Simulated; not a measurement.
# Molecular dynamics of CH6AlNO2Si

The run: molecular dynamics of CH6AlNO2Si, SMILES O=CO[SiH2][NH][AlH2]. Method and program: RKS revPBE/def2-SVP.

The geometry comes from this level: PBE0-D4/def2-TZVP. Figures and captions count atoms from 1; the log counts them from 0 in places.

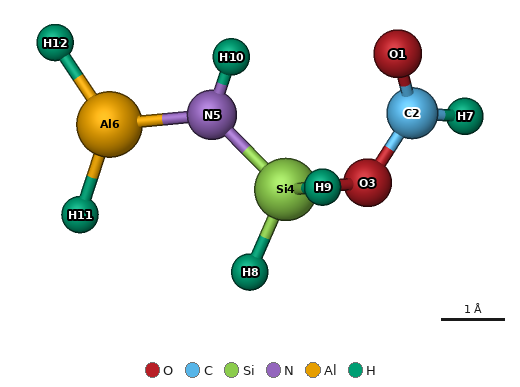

Fig. 1: The starting structure (ball-and-stick view, seen at a tilt; atoms are numbered from 1 in the order of the input). Sticks mark near contacts.

### Input
```yaml
crystal:
  periodic: [false, false, false]
  atoms:
    - {symbol: O, position_ang: [2.498922, 0.404237, -0.059456]}
    - {symbol: C, position_ang: [2.309099, -0.677203, 0.427426]}
    - {symbol: O, position_ang: [1.166769, -1.064537, 0.974304]}
    - {symbol: Si, position_ang: [-0.103795, 0.071789, 1.040725]}
    - {symbol: N, position_ang: [-0.600779, 0.607022, -0.498597]}
    - {symbol: Al, position_ang: [-2.096252, 0.237542, -1.403968]}
    - {symbol: H, position_ang: [3.069903, -1.470100, 0.469734]}
    - {symbol: H, position_ang: [-1.201714, -0.702323, 1.656014]}
    - {symbol: H, position_ang: [0.369963, 1.161225, 1.923057]}
    - {symbol: H, position_ang: [0.084615, 1.200320, -0.952353]}
    - {symbol: H, position_ang: [-3.151068, -0.710580, -0.708248]}
    - {symbol: H, position_ang: [-2.268761, 0.887307, -2.834838]}
basis:
  gaussian: {orbitals: def2-SVP}
hamiltonian: {xc: {name: revPBE}}
md: {timestep: 0.5 fs, n_steps: 50, ensemble: nvt_langevin, temperature: 1000, initial_velocities: maxwell_boltzmann, friction: 0.01, seed: 14}
```

Hardware: 4 threads of Arm Neoverse V1, 23 GiB of memory available, shared host.

Launch command:
```bash
dft run in.yaml --threads 4 --pin off --events-out ev --progress --plain --max-ram 10444MiB
```

### What the program printed
```
Functional definition: revPBE
  name "revPBE"
  cite "Zhang & Yang, Phys. Rev. Lett. 80, 890 (1998) doi:10.1103/PhysRevLett.80.890"
  cite "Perdew, Burke & Ernzerhof, Phys. Rev. Lett. 77, 3865 (1996) doi:10.1103/PhysRevLett.77.3865"
  parameter kappa = 1.245
  parameter beta = 0.06672455060314922
  exchange = pbe_x(kappa = kappa, mu = beta*pi^2/3)
  correlation = pbe_c(beta = beta)
1353 factors; their error is unknown
mean field evaluation 1: about -21167.8394 eV, gradient 8.1e1 eV
mean field evaluation 2: about -21113.0115 eV, gradient 1.6e2 eV
mean field evaluation 4: about -21179.9066 eV, gradient 2.4e1 eV
mean field evaluation 8: about -21180.9141 eV, gradient 2.0e-1 eV
mean field evaluation 16: about -21180.8386 eV, gradient 3.2e-4 eV
mean field -21180.83862993 eV, -778.3814627619 hartree, gradient 2.6e-5 eV, S^2 0.000000; 0 other end points of the search recorded, 0 dependent functions left out
the calculation of the forces begins
reference -21180.83868405 eV, -778.3814647507 hartree; 31, 31 occupied and 91, 91 virtual orbitals, 1353 factors
md step     0: t =     0.00 fs  T =   916.7 K  F+E_penalty+E_count = -21180.83862993 eV  E_kin = 1.421860 eV  (29 SCF iters)
these checks for a lower state are left out or cut short: starts, cluster_reference, orbital_swaps, neighbouring_geometries, increment
1353 factors; their error is unknown
mean field -21180.79268180 eV, -778.3797741991 hartree, gradient 2.0e-5 eV, S^2 0.000000; 0 other end points of the search recorded, 0 dependent functions left out
the calculation of the forces begins
reference -21180.79273588 eV, -778.3797761868 hartree; 31, 31 occupied and 91, 91 virtual orbitals, 1353 factors
md step     1: t =     0.50 fs  T =   839.5 K  F+E_penalty+E_count = -21180.79268180 eV  E_kin = 1.302159 eV  (31 SCF iters)
[... from here on the SCF iterations and repeated set-up lines of each step are left out, up to the last step ...]
md step     2: t =     1.00 fs  T =   835.4 K  F+E_penalty+E_count = -21180.73236357 eV  E_kin = 1.295790 eV  (31 SCF iters)
md step     3: t =     1.50 fs  T =   815.7 K  F+E_penalty+E_count = -21180.66342405 eV  E_kin = 1.265217 eV  (31 SCF iters)
md step     4: t =     2.00 fs  T =   724.4 K  F+E_penalty+E_count = -21180.59308618 eV  E_kin = 1.123666 eV  (31 SCF iters)
md step     5: t =     2.50 fs  T =   690.1 K  F+E_penalty+E_count = -21180.52671143 eV  E_kin = 1.070397 eV  (32 SCF iters)
md step     6: t =     3.00 fs  T =   590.3 K  F+E_penalty+E_count = -21180.46097098 eV  E_kin = 0.915600 eV  (32 SCF iters)
md step     7: t =     3.50 fs  T =   600.4 K  F+E_penalty+E_count = -21180.39615297 eV  E_kin = 0.931317 eV  (31 SCF iters)
md step     8: t =     4.00 fs  T =   601.0 K  F+E_penalty+E_count = -21180.32914529 eV  E_kin = 0.932207 eV  (31 SCF iters)
md step     9: t =     4.50 fs  T =   555.3 K  F+E_penalty+E_count = -21180.25820832 eV  E_kin = 0.861392 eV  (32 SCF iters)
md step    10: t =     5.00 fs  T =   561.5 K  F+E_penalty+E_count = -21180.18771508 eV  E_kin = 0.870940 eV  (32 SCF iters)
md step    11: t =     5.50 fs  T =   505.8 K  F+E_penalty+E_count = -21180.12884923 eV  E_kin = 0.784572 eV  (32 SCF iters)
md step    12: t =     6.00 fs  T =   501.4 K  F+E_penalty+E_count = -21180.09088860 eV  E_kin = 0.777693 eV  (32 SCF iters)
md step    13: t =     6.50 fs  T =   487.7 K  F+E_penalty+E_count = -21180.07328300 eV  E_kin = 0.756420 eV  (32 SCF iters)
md step    14: t =     7.00 fs  T =   437.7 K  F+E_penalty+E_count = -21180.07785381 eV  E_kin = 0.678892 eV  (33 SCF iters)
md step    15: t =     7.50 fs  T =   461.5 K  F+E_penalty+E_count = -21180.10324679 eV  E_kin = 0.715867 eV  (32 SCF iters)
md step    16: t =     8.00 fs  T =   481.4 K  F+E_penalty+E_count = -21180.14039735 eV  E_kin = 0.746735 eV  (32 SCF iters)
md step    17: t =     8.50 fs  T =   510.2 K  F+E_penalty+E_count = -21180.17725389 eV  E_kin = 0.791388 eV  (32 SCF iters)
md step    18: t =     9.00 fs  T =   552.3 K  F+E_penalty+E_count = -21180.20125580 eV  E_kin = 0.856628 eV  (30 SCF iters)
md step    19: t =     9.50 fs  T =   573.2 K  F+E_penalty+E_count = -21180.20379937 eV  E_kin = 0.889027 eV  (31 SCF iters)
md step    20: t =    10.00 fs  T =   554.9 K  F+E_penalty+E_count = -21180.19216377 eV  E_kin = 0.860765 eV  (31 SCF iters)
md step    21: t =    10.50 fs  T =   562.6 K  F+E_penalty+E_count = -21180.17903977 eV  E_kin = 0.872691 eV  (31 SCF iters)
md step    22: t =    11.00 fs  T =   561.0 K  F+E_penalty+E_count = -21180.17577064 eV  E_kin = 0.870251 eV  (32 SCF iters)
md step    23: t =    11.50 fs  T =   613.5 K  F+E_penalty+E_count = -21180.19416154 eV  E_kin = 0.951595 eV  (31 SCF iters)
md step    24: t =    12.00 fs  T =   616.8 K  F+E_penalty+E_count = -21180.23266659 eV  E_kin = 0.956752 eV  (32 SCF iters)
md step    25: t =    12.50 fs  T =   701.7 K  F+E_penalty+E_count = -21180.28144621 eV  E_kin = 1.088439 eV  (32 SCF iters)
md step    26: t =    13.00 fs  T =   693.2 K  F+E_penalty+E_count = -21180.32583472 eV  E_kin = 1.075303 eV  (32 SCF iters)
md step    27: t =    13.50 fs  T =   706.8 K  F+E_penalty+E_count = -21180.35553158 eV  E_kin = 1.096364 eV  (32 SCF iters)
md step    28: t =    14.00 fs  T =   732.1 K  F+E_penalty+E_count = -21180.37566544 eV  E_kin = 1.135596 eV  (32 SCF iters)
md step    29: t =    14.50 fs  T =   761.9 K  F+E_penalty+E_count = -21180.39117100 eV  E_kin = 1.181847 eV  (32 SCF iters)
md step    30: t =    15.00 fs  T =   768.2 K  F+E_penalty+E_count = -21180.40105791 eV  E_kin = 1.191546 eV  (32 SCF iters)
md step    31: t =    15.50 fs  T =   755.7 K  F+E_penalty+E_count = -21180.41490583 eV  E_kin = 1.172121 eV  (32 SCF iters)
md step    32: t =    16.00 fs  T =   836.8 K  F+E_penalty+E_count = -21180.43118906 eV  E_kin = 1.297911 eV  (32 SCF iters)
md step    33: t =    16.50 fs  T =   848.9 K  F+E_penalty+E_count = -21180.44366434 eV  E_kin = 1.316701 eV  (32 SCF iters)
md step    34: t =    17.00 fs  T =   859.9 K  F+E_penalty+E_count = -21180.45457728 eV  E_kin = 1.333778 eV  (32 SCF iters)
md step    35: t =    17.50 fs  T =   892.1 K  F+E_penalty+E_count = -21180.46005543 eV  E_kin = 1.383685 eV  (31 SCF iters)
md step    36: t =    18.00 fs  T =   854.5 K  F+E_penalty+E_count = -21180.46142204 eV  E_kin = 1.325374 eV  (31 SCF iters)
md step    37: t =    18.50 fs  T =   883.4 K  F+E_penalty+E_count = -21180.46237452 eV  E_kin = 1.370289 eV  (31 SCF iters)
md step    38: t =    19.00 fs  T =   877.7 K  F+E_penalty+E_count = -21180.45756784 eV  E_kin = 1.361449 eV  (30 SCF iters)
md step    39: t =    19.50 fs  T =   850.3 K  F+E_penalty+E_count = -21180.44655386 eV  E_kin = 1.318866 eV  (31 SCF iters)
md step    40: t =    20.00 fs  T =   820.6 K  F+E_penalty+E_count = -21180.44076327 eV  E_kin = 1.272793 eV  (31 SCF iters)
md step    41: t =    20.50 fs  T =   845.2 K  F+E_penalty+E_count = -21180.45292904 eV  E_kin = 1.310993 eV  (31 SCF iters)
md step    42: t =    21.00 fs  T =   849.3 K  F+E_penalty+E_count = -21180.47307886 eV  E_kin = 1.317385 eV  (31 SCF iters)
md step    43: t =    21.50 fs  T =   899.2 K  F+E_penalty+E_count = -21180.48816503 eV  E_kin = 1.394794 eV  (32 SCF iters)
md step    44: t =    22.00 fs  T =   911.1 K  F+E_penalty+E_count = -21180.48387787 eV  E_kin = 1.413232 eV  (32 SCF iters)
md step    45: t =    22.50 fs  T =   898.4 K  F+E_penalty+E_count = -21180.45254267 eV  E_kin = 1.393552 eV  (32 SCF iters)
md step    46: t =    23.00 fs  T =   835.6 K  F+E_penalty+E_count = -21180.39907471 eV  E_kin = 1.296185 eV  (32 SCF iters)
md step    47: t =    23.50 fs  T =   781.7 K  F+E_penalty+E_count = -21180.33165935 eV  E_kin = 1.212554 eV  (31 SCF iters)
md step    48: t =    24.00 fs  T =   766.1 K  F+E_penalty+E_count = -21180.26598961 eV  E_kin = 1.188362 eV  (32 SCF iters)
md step    49: t =    24.50 fs  T =   752.2 K  F+E_penalty+E_count = -21180.21716327 eV  E_kin = 1.166776 eV  (32 SCF iters)
these checks for a lower state are left out or cut short: starts, cluster_reference, orbital_swaps, neighbouring_geometries, increment
1353 factors; their error is unknown
mean field -21180.18559133 eV, -778.3574640359 hartree, gradient 7.7e-6 eV, S^2 0.000000; 0 other end points of the search recorded, 0 dependent functions left out
the calculation of the forces begins
reference -21180.18564674 eV, -778.3574660721 hartree; 31, 31 occupied and 91, 91 virtual orbitals, 1353 factors
1353 factors; their error is unknown
mean field evaluation 416: about -21177.0840 eV, gradient 3.5e1 eV
mean field -21180.18559133 eV, -778.3574640359 hartree, gradient 9.3e-6 eV, S^2 0.000000; 1 other end points of the search recorded, 0 dependent functions left out
the calculation of the forces begins
reference -21180.18564674 eV, -778.3574660721 hartree; 31, 31 occupied and 91, 91 virtual orbitals, 1353 factors
md step    50: t =    25.00 fs  T =   791.2 K  F+E_penalty+E_count = -21180.18559133 eV  E_kin = 1.227315 eV  (31 SCF iters)
```

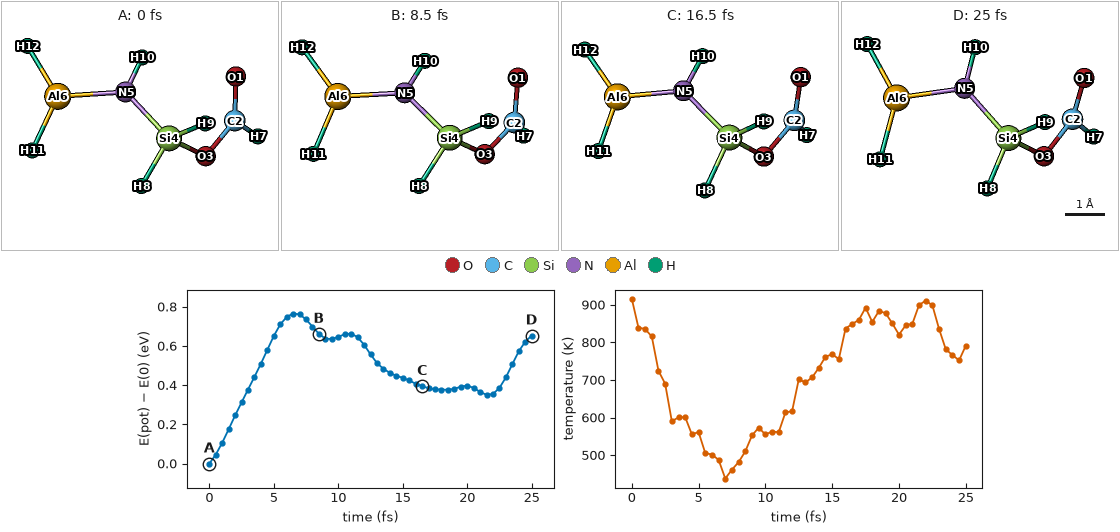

Fig. 2: Frames of the molecular dynamics (ball-and-stick, seen at a tilt) above the curves, on which the letters mark them. The trajectory kept here has 51 frames over 25 fs. The temperature starts at 917 K, ranges from 438 to 917 K and averages 814 K over the second half. The potential energy ends 0.653 eV above its first value. After an unweighted best fit of the last frame on the first, the root-mean-square displacement is 0.22 Å, and H10 has moved furthest (0.44 Å).

```
Total energy: -21180.18564674 eV, -778.3574660721 hartree
Atom 0 at     2.604075     0.600594     0.143387 Å, force    -0.349802    -0.403056    -0.816971 eV/Å
Atom 1 at     2.339771    -0.592990     0.195840 Å, force    -1.348761     1.533240     2.699663 eV/Å
Atom 2 at     1.191413    -1.108346     0.769226 Å, force    -0.310364     1.153354    -0.847320 eV/Å
Atom 3 at    -0.211293     0.035072     1.109606 Å, force     2.026229     1.032176     0.136596 eV/Å
Atom 4 at    -0.794223     0.868716    -0.315456 Å, force     0.213589     1.221412    -1.596522 eV/Å
Atom 5 at    -2.152395     0.238749    -1.414001 Å, force    -0.128338     0.106592     0.847558 eV/Å
Atom 6 at     3.088858    -1.359986     0.150477 Å, force     0.956758    -1.354093    -0.793814 eV/Å
Atom 7 at    -1.105472    -0.945084     1.713879 Å, force    -0.674722    -0.391752    -0.045917 eV/Å
Atom 8 at     0.155680     1.104332     2.186816 Å, force     0.021231    -0.744432    -0.582539 eV/Å
Atom 9 at    -0.309049     1.762258    -0.757306 Å, force    -0.738481    -2.225967     1.491241 eV/Å
Atom 10 at    -3.037491    -0.927378    -0.548991 Å, force     0.423492     0.603896    -0.900673 eV/Å
Atom 11 at    -2.334317     1.128932    -2.789047 Å, force    -0.090830    -0.531372     0.408698 eV/Å
Dipole moment:    -0.292366    -0.077057    -0.235140 e Å
```

### Trajectory as extended XYZ (Å, eV, eV/Å), 8 of the 51 frames kept, from step=0 to step=50
```
12
Properties=species:S:1:pos:R:3:forces:R:3 step=0 time_fs=0.0 energy=-21180.83863 temperature=916.7
O     2.4989    0.4042   -0.0595    0.3636   1.5378  -0.7316
C     2.3091   -0.6772    0.4274    0.2267  -0.6552   0.1906
O     1.1668   -1.0645    0.9743   -0.0030  -1.1533   0.4017
Si   -0.1038    0.0718    1.0407   -0.4904   0.3528   0.7404
N    -0.6008    0.6070   -0.4986   -0.2526   0.0985  -0.3581
Al   -2.0963    0.2375   -1.4040   -0.4430  -0.0933  -0.2836
H     3.0699   -1.4701    0.4697    0.4830  -0.5556   0.0507
H    -1.2017   -0.7023    1.6560   -0.2501  -0.1610   0.1592
H     0.3700    1.1612    1.9231    0.0928   0.2786   0.2520
H     0.0846    1.2003   -0.9524    0.4586   0.3915  -0.2990
H    -3.1511   -0.7106   -0.7082   -0.1629  -0.1377   0.0891
H    -2.2688    0.8873   -2.8348   -0.0228   0.0968  -0.2113
12
Properties=species:S:1:pos:R:3:forces:R:3 step=7 time_fs=3.5 energy=-21180.39615 temperature=600.4
O     2.5047    0.4081   -0.0249    0.7089   2.4437  -0.6084
C     2.2845   -0.6747    0.4393    2.6631  -1.1799  -2.0405
O     1.1736   -1.0336    0.9323   -1.7902  -2.7166   1.7388
Si   -0.0881    0.0603    1.0321   -2.5087  -0.7735   1.6867
N    -0.6372    0.6319   -0.4425    0.1647   0.7763  -1.7017
Al   -2.0919    0.2334   -1.4164   -1.0361  -0.6217   0.1224
H     2.9835   -1.5338    0.2570    0.2477  -0.0990   0.5477
H    -1.2579   -0.8148    1.5869    0.8250   0.6051  -0.0906
H     0.3923    1.0931    1.9082    0.2628   0.8707   0.8719
H     0.1145    1.1800   -0.8835   -0.1061   0.2064  -0.2136
H    -3.1822   -0.7818   -0.6785    0.4624   0.4575  -0.3595
H    -2.3146    0.8438   -2.8779    0.1066   0.0309   0.0467
12
Properties=species:S:1:pos:R:3:forces:R:3 step=14 time_fs=7.0 energy=-21180.07785 temperature=437.7
O     2.5134    0.4348    0.0006    0.7666   1.1376   0.1212
C     2.2857   -0.6774    0.4354    3.2747  -0.5389  -3.6575
O     1.1690   -1.0245    0.9002   -1.8794  -3.1328   1.9317
Si   -0.0901    0.0485    1.0282   -2.2434   0.3452   2.4923
N    -0.6889    0.6678   -0.4051    2.1988   1.8106  -2.6827
Al   -2.0897    0.2330   -1.4223   -1.4809  -0.6102  -0.3061
H     2.9147   -1.5943    0.1000    0.0080   0.7480   1.0064
H    -1.2228   -0.8790    1.5111    0.5838   0.5460   0.2198
H     0.4277    1.1211    1.9428   -0.2227  -0.0900   0.1657
H     0.1556    1.1817   -0.8761   -1.8004  -0.6230   0.6683
H    -3.1641   -0.8255   -0.6882    0.5308   0.5462  -0.4214
H    -2.3826    0.8623   -2.9073    0.2641  -0.1387   0.4623
12
Properties=species:S:1:pos:R:3:forces:R:3 step=21 time_fs=10.5 energy=-21180.17904 temperature=562.6
O     2.5192    0.4719    0.0196    0.5562  -0.8488   0.6729
C     2.3033   -0.6885    0.4003    0.5650   1.9818  -2.9277
O     1.1520   -1.0372    0.8853    0.1236  -2.4634   0.9413
Si   -0.1074    0.0367    1.0343   -1.0776   1.6769   2.3052
N    -0.7298    0.7060   -0.3882   -0.9450  -0.6228  -0.0877
Al   -2.0976    0.2373   -1.4242   -1.0444  -0.2395  -0.2928
H     2.8633   -1.5658    0.0156    0.8030  -0.2477   0.6173
H    -1.1397   -0.9040    1.4746   -0.4699  -0.1470   0.6756
H     0.4149    1.1550    2.0008   -0.5164  -0.7998  -0.4324
H     0.0351    1.1250   -0.8248    1.9057   1.7835  -1.4666
H    -3.0821   -0.8001   -0.7195   -0.1021  -0.0571  -0.0761
H    -2.3979    0.8988   -2.8552    0.2019  -0.0161   0.0710
12
Properties=species:S:1:pos:R:3:forces:R:3 step=29 time_fs=14.5 energy=-21180.39117 temperature=761.9
O     2.5322    0.5108    0.0554    0.4751  -1.1445   0.3277
C     2.3320   -0.6726    0.3387   -1.9489   1.7389  -0.7362
O     1.1320   -1.0707    0.8748    2.2071  -1.0219  -0.5354
Si   -0.1354    0.0342    1.0478   -0.8979   0.6816   1.5465
N    -0.7802    0.7491   -0.3714    2.7512   1.1976  -1.5153
Al   -2.1116    0.2386   -1.4279   -0.1148   0.2609  -0.1236
H     2.9256   -1.5314   -0.0106    0.6258  -0.3860   0.3314
H    -1.1125   -0.9711    1.5605   -0.2939   0.2873   0.2718
H     0.3141    1.1402    2.0019   -0.1652  -0.4666  -0.1161
H     0.0536    1.2583   -0.8567   -1.6762  -0.5024   0.8537
H    -3.0047   -0.7598   -0.7411   -0.9677  -1.0142   0.5023
H    -2.3964    0.8870   -2.7932    0.0053   0.3693  -0.8066
12
Properties=species:S:1:pos:R:3:forces:R:3 step=36 time_fs=18.0 energy=-21180.46142 temperature=854.5
O     2.5575    0.5496    0.0834    0.1017  -1.3509   0.0061
C     2.3422   -0.6428    0.2808   -0.8524  -0.4550   0.2022
O     1.1349   -1.1026    0.8598    2.3396   0.3441  -1.2499
Si   -0.1628    0.0381    1.0668   -1.1627  -1.8744   0.0634
N    -0.7912    0.7982   -0.3609    1.0656   0.0966  -0.8459
Al   -2.1258    0.2382   -1.4323   -0.3390   0.0168   0.2545
H     3.0561   -1.5573   -0.0186   -1.1393   1.5017   0.6445
H    -1.1160   -1.0402    1.6686    0.2112   0.9749  -0.3976
H     0.1892    1.0564    1.9895    0.5701   1.0445   1.2036
H    -0.0523    1.3590   -0.8467   -0.4879  -0.0587   0.4911
H    -3.0178   -0.8190   -0.6776   -0.3145  -0.2706  -0.1058
H    -2.3697    0.9586   -2.8150    0.0075   0.0310  -0.2662
12
Properties=species:S:1:pos:R:3:forces:R:3 step=43 time_fs=21.5 energy=-21180.48816 temperature=899.2
O     2.5832    0.5782    0.1107   -0.2348  -1.1275  -0.4394
C     2.3440   -0.6200    0.2251   -1.2531   0.7318   1.9193
O     1.1602   -1.1156    0.8262    1.2855   1.0949  -1.3348
Si   -0.1910    0.0384    1.0884    0.3860  -0.8774   0.2398
N    -0.7878    0.8409   -0.3415   -1.4070  -1.9073   0.2153
Al   -2.1396    0.2403   -1.4265   -0.4816  -0.1624   0.6556
H     3.0858   -1.4442    0.0587   -0.2470  -0.0246  -0.2424
H    -1.1054   -1.0215    1.7113   -0.0205   0.6497  -0.4553
H     0.1560    1.0752    2.0861    0.2902   0.1223   0.3075
H    -0.2203    1.5068   -0.8018    1.3390   1.3562  -0.4369
H    -3.0487   -0.9018   -0.5827    0.3609   0.5526  -0.7940
H    -2.3364    1.0617   -2.8304   -0.0176  -0.4083   0.3655
12
Properties=species:S:1:pos:R:3:forces:R:3 step=50 time_fs=25.0 energy=-21180.18559 temperature=791.2
O     2.6041    0.6006    0.1434   -0.3498  -0.4031  -0.8170
C     2.3398   -0.5930    0.1958   -1.3488   1.5332   2.6997
O     1.1914   -1.1083    0.7692   -0.3104   1.1534  -0.8473
Si   -0.2113    0.0351    1.1096    2.0262   1.0322   0.1366
N    -0.7942    0.8687   -0.3155    0.2136   1.2214  -1.5965
Al   -2.1524    0.2387   -1.4140   -0.1283   0.1066   0.8476
H     3.0889   -1.3600    0.1505    0.9568  -1.3541  -0.7938
H    -1.1055   -0.9451    1.7139   -0.6747  -0.3918  -0.0459
H     0.1557    1.1043    2.1868    0.0212  -0.7444  -0.5825
H    -0.3090    1.7623   -0.7573   -0.7385  -2.2260   1.4912
H    -3.0375   -0.9274   -0.5490    0.4235   0.6039  -0.9007
H    -2.3343    1.1289   -2.7890   -0.0908  -0.5314   0.4087
```

### Key numbers

- outcome: finished
- mean temperature over the second half: 814 K
- trajectory: 50 steps, 25 fs
- ensemble: nvt_langevin
- temperature in the input: 1000 K
- time step: 0.5 fs
- potential energy (last step): −21180.1856 eV
- SCF solution under orbital rotations (last step): stable
- largest force (length of the vector) (last step): 3.385 eV/Å
- dipole moment (last step): 1.84 D
- wall time: 81 s (CPU time 5.1 min)
- peak memory: 0.65 GiB

So short a trajectory is not equilibrated. The logged temperature at the start can lie below the typed one, since it is counted over all degrees of freedom.
